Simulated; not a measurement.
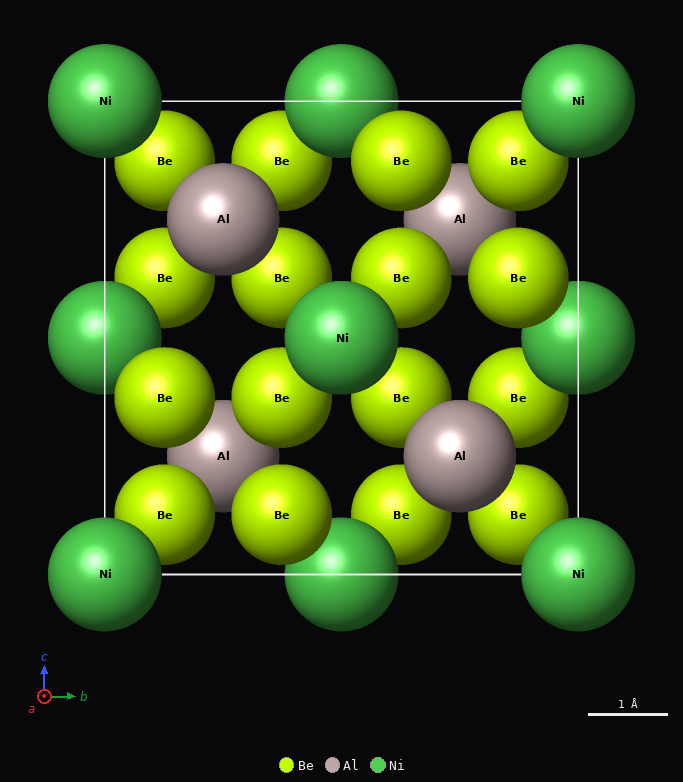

**Figure 1.** The input geometry (spheres-only view of the cell 4 times as large as that of the calculation, set on its symmetry axes, along the a axis). An atom can appear more than once, as a periodic image.

## Single-point calculation of Be₄AlNi

System: Be₄AlNi (6 atoms in the cell).
Method: DFT PBEsol, scalar-relativistic, plane waves, PAW, no spin polarisation.

The structure derives from a Materials Project entry.

**Input**
```yaml
crystal:
  lattice:
    - [0.0, 2.99934788, 2.99934788]
    - [2.99934788, 0.0, 2.99934788]
    - [2.99934788, 2.99934788, 0.0]
  atoms:
    - { symbol: Be, position: [0.37362389, 0.37362389, 0.37362389] }
    - { symbol: Be, position: [0.87912833, 0.37362389, 0.37362389] }
    - { symbol: Be, position: [0.37362389, 0.37362389, 0.87912833] }
    - { symbol: Be, position: [0.37362389, 0.87912833, 0.37362389] }
    - { symbol: Al, position: [0.75, 0.75, 0.75] }
    - { symbol: Ni, position: [0.0, 0.0, 0.0] }
basis:
  ecutwfc: 420
  fft_grid_basis: typed
kpoints:
  mp_grid: { grid: [10, 10, 10] }
hamiltonian:
  xc: pbesol
  pseudopotentials: { kind: paw }
scf:
  occupations: { method: gaussian, width: 0.05 }
output:
  forces: true
  stress: true
  eigenvalues: true
  bader: true
  write_density: true
  volumetric_format: npy
```

Run as:
```bash
dft run input.yaml --threads 2 --pin off --max-ram 4096MiB --backend cpu --events-out ev --progress --plain --runs-dir out
```

**Output**
```
Engine: dft, aarch64-unknown-linux-gnu
Pseudopotentials: kind: paw
Pseudopotential: Be, paw, valence charge 2, recommended cutoff 420 eV (normal), Be.paw
Pseudopotential: Al, paw, valence charge 3, recommended cutoff 420 eV (normal), Al.paw
Pseudopotential: Ni, paw, valence charge 18, recommended cutoff 420 eV (normal), Ni.paw
Functional definition: PBEsol
  exchange = pbesol_x
  correlation = pbesol_c
Crystal: 6 atoms, lattice volume = 53.965 Å³
Basis set: ecut = 420 eV, 1067 PW (Γ), exchange–correlation on 60×60×60 points (8 copies of the dense FFT grid, shifted against one another)
Bands: 21, of which v1, the nominal top of the filled ones, is band 15 counted from 1 (14 counted from 0)
Symmetry: 24 space group operations
Space group: F-43m (ITA 216), of the structure as read, at distance tolerance 3.8e-5 Å
k-points: 47 of 1000 (time reversal used)
Non-local potential: Be, projectors of the file, l = 0: 2, l = 1: 2, l = 2: 1
Non-local potential: Al, projectors of the file, l = 0: 2, l = 1: 2, l = 2: 1
Non-local potential: Ni, projectors of the file, l = 0: 3, l = 1: 2, l = 2: 3, l = 3: 1
PAW form: soft (Blöchl's): semilocal exchange-correlation on the pseudo side does not see the compensation charge
PAW frozen core: Be, regenerated for the run's functional, and the local potential with it (the file was generated under x = pbe(κ = 0.804, μ = 0.2195149727645171), c = pbe(β = 0.06672455060314922))
PAW frozen core: Al, regenerated for the run's functional, and the local potential with it (the file was generated under x = pbe(κ = 0.804, μ = 0.2195149727645171), c = pbe(β = 0.06672455060314922))
PAW frozen core: Ni, regenerated for the run's functional, and the local potential with it (the file was generated under x = pbe(κ = 0.804, μ = 0.2195149727645171), c = pbe(β = 0.06672455060314922))
PAW one-centre angular grid: Be, 110 points (default); XC on 64 Gauss nodes
PAW one-centre angular grid: Al, 110 points (default); XC on 64 Gauss nodes
PAW one-centre angular grid: Ni, 590 points (default); XC on 64 Gauss nodes
Initial density: superposition of atomic densities (neutral atoms: chi_scale 0, normalization atom), corrected by the library's trained network
Initial wavefunctions: pseudopotential atomic-orbital guess
Functional: x = pbesol(κ = 0.804, μ = 0.12345679012345678), c = pbesol(β = 0.046)
SCF iter   1: F=—  HF=-6692.703338 eV  |F-HF|=—  |Δ(HF+E_count)|=         —  Δρ=1.22e-2  dr2=5.11e-2  ethr=1.77e-3  ⟨swp⟩=6.9  Hψ=5547  notcnv=0
preconditioner: auto → Kerker (q_TF=auto, 2.460 Å⁻¹)  [metal: Δε(μ)=0.015 eV  Ē_g=8.341 eV  σ=0.050 eV  W_gap=0.16  n_scr=14 (ndim 8)  ℏωp=23.2 eV  f_vac=0.000  D(μ)=1.74/eV (n_scr^D=14)]
SCF iter   2: F=—  HF=-6692.695717 eV  |F-HF|=—  |Δ(HF+E_count)|=   7.62e-3  Δρ=3.56e-3  dr2=6.10e-3  ethr=1.76e-4  ⟨swp⟩=2.0  Hψ=1580  notcnv=0  defer=65
SCF iter   3: F=—  HF=-6692.694391 eV  |F-HF|=—  |Δ(HF+E_count)|=   1.33e-3  Δρ=9.41e-4  dr2=7.85e-4  ethr=2.10e-5  ⟨swp⟩=1.0  Hψ=916  notcnv=0  defer=65
SCF iter   4: F=—  HF=-6692.694109 eV  |F-HF|=—  |Δ(HF+E_count)|=   2.82e-4  Δρ=1.81e-4  dr2=1.84e-5  ethr=2.71e-6  ⟨swp⟩=2.1  Hψ=1382  notcnv=0  defer=65
SCF iter   5: F=—  HF=-6692.694082 eV  |F-HF|=—  |Δ(HF+E_count)|=   2.62e-5  Δρ=2.66e-5  dr2=4.30e-7  ethr=6.33e-8  ⟨swp⟩=2.3  Hψ=1459  notcnv=0  defer=65
SCF iter   6: F=-6692.694082 eV  HF=-6692.694082 eV  |F-HF|=5.50e-8  |Δ(HF+E_count)|=   8.26e-8  Δρ=1.08e-5  dr2=6.95e-8  ethr=3.45e-10  ⟨swp⟩=7.9  Hψ=4745  notcnv=0
SCF 1 converged in 6 iterations: F = -6692.694082 eV  dr2 = 6.95e-8
  greatest PAW one-centre occupation: 1.001 electrons in one spin orbital (limit 2), on the Ni atom at site 5 (counted from 0), in its partial waves of l = 1
SCF converged after 6 iterations
Free energy (F): -6692.694082 eV
Harris-Foulkes:  -6692.694082 eV  (|F-HF|=5.50e-8)
Internal energy: -6692.691965 eV  (E = F + TS)
E sigma→0 (E₀):  -6692.693023 eV
Entropy (-TS):   -0.002118 eV (-0.353 meV/atom)
Fermi energy:    11.110569 eV
--- Per-component energies (eV) ---
  E_band       = -359.968043
  E_kinetic    = 395.754966
  E_local      = -5088.259601  (includes V_loc(G=0)·N_el)
  E_nonlocal   = 663.519568
  E_hartree    = 2213.889712
  E_xc         = -205.516287
  E_vxc        = -225.742368  (∫ρ·V_xc dr)
  E_paw        = -2278.946850  (= ΣΔE_a)
  E_vpaw       = -533.039578  (= ΣTr[D̂ρ^β])
  E_aug_tail   = 0.000513  (compensation charges beyond the density's cutoff)
  E_ewald      = -2393.388539
  E_core_change = 0.254553  (= ΣΔE_core)
  E_smearing   = -0.002118  (= −TS)
  E_closure    = -0.000000  (closes the sum)
  Σ components = -6692.694082   (vs F -6692.694082, Δ=0.00e0)
--- Forces (eV/Å), atoms counted from 1 ---
  atom   1  Be     0.03885805     0.03885805     0.03885805
  atom   2  Be     0.03885805    -0.03885805    -0.03885805
  atom   3  Be    -0.03885805    -0.03885805     0.03885805
  atom   4  Be    -0.03885805     0.03885805    -0.03885805
  atom   5  Al     0.00000000     0.00000000     0.00000000
  atom   6  Ni     0.00000000    -0.00000000     0.00000000
  max |Σ_I F_I| component: 2.01e-17 eV/Å
--- Stress (GPa, compression-positive) ---
       -0.658425       0.000000      -0.000000
        0.000000      -0.658425       0.000000
       -0.000000       0.000000      -0.658425
  P = ⅓ Tr σ = -0.6584 GPa (-6.584 kbar)
--- Band table (eV; the first three rows and the last of 47) ---
  k-point 0: bands = ["-92.5561", "-53.0953", "-53.0953", "-53.0953", "-0.5240", "6.7917", "6.7917", "6.7917", "7.0128", "7.7083", "7.7083", "9.7526", "9.7526", "9.7526", "12.8383", "12.8383", "12.8383", "13.0807", "13.5423", "13.5423", "16.3596"]
  k-point 1: bands = ["-92.5561", "-53.0953", "-53.0953", "-53.0953", "-0.4188", "6.3659", "6.8071", "6.8071", "7.1063", "7.7062", "7.7062", "9.4094", "9.7242", "9.7242", "12.5207", "12.5207", "12.8512", "13.7393", "13.7393", "13.7458", "16.2556"]
  k-point 2: bands = ["-92.5561", "-53.0954", "-53.0953", "-53.0953", "-0.1051", "5.4569", "6.8427", "6.8427", "7.0933", "7.7258", "7.7258", "8.9711", "9.5959", "9.5959", "12.0273", "12.0273", "12.7915", "14.1544", "14.1544", "14.9370", "16.5971"]
  k-point 46: bands = ["-92.5561", "-53.0954", "-53.0954", "-53.0954", "3.1969", "3.4252", "4.0142", "4.3199", "7.6026", "8.0530", "8.2184", "8.3864", "8.6080", "9.7725", "10.3919", "13.1934", "13.3022", "16.3214", "17.8931", "18.3012", "19.2734"]
--- Bader charges: 6 sites ---
  site symbol  charge [e]  shift [e] shared [e]
     0     Be      1.0332     0.0120     0.2107
     1     Be      1.0333     0.0126     0.2107
     2     Be      1.0333     0.0126     0.2108
     3     Be      1.0333     0.0126     0.2108
     4     Al      1.3210     0.0046     1.1644
     5     Ni     -1.5744     0.0020    -2.0074
  maxima off the nuclei: 2, with 3.8797 electrons
  on the straight line to a nucleus their density falls by 2.2e-2 to 3.0e-2 of itself; PAW files or a low cutoff
  can make one that falls by little (a run on other files and one at a higher cutoff tell): if they did, read the shared
  charge, to which what the maxima have on the atom's side is counted
  estimated error of the sums over rays = 1.7e-3 e
```

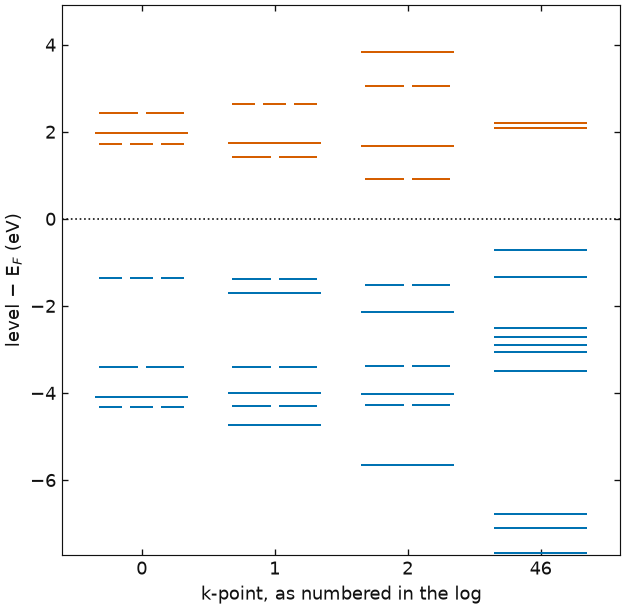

**Figure 2.** Kohn–Sham levels near the Fermi level (dotted) at the few k-points that the log prints; levels within 0.02 eV of each other stand side by side. The system is metallic on the full mesh.

**Summary**

```json
{"quantity": "outcome", "value": "converged"}
{"quantity": "space group (tolerance 0.01 Å)", "value": "F-43m (216)"}
{"quantity": "electrons treated", "value": "29"}
{"quantity": "free energy", "value": "−6692.6941 eV"}
{"quantity": "Fermi energy", "value": "11.111 eV"}
{"quantity": "gap on the k-point mesh", "value": "none (metallic)"}
{"quantity": "pressure", "value": "−0.66 GPa"}
{"quantity": "largest force (length of the vector)", "value": "0.067 eV/Å"}
{"quantity": "hardware", "value": "2 threads of Arm Neoverse N1, 98 GiB of memory available, shared host"}
{"quantity": "wall time", "value": "92 s (CPU time 3 min)"}
{"quantity": "peak memory", "value": "0.36 GiB"}
```

**Notes**

The run has no spin polarisation, so a magnetic state may lie lower.
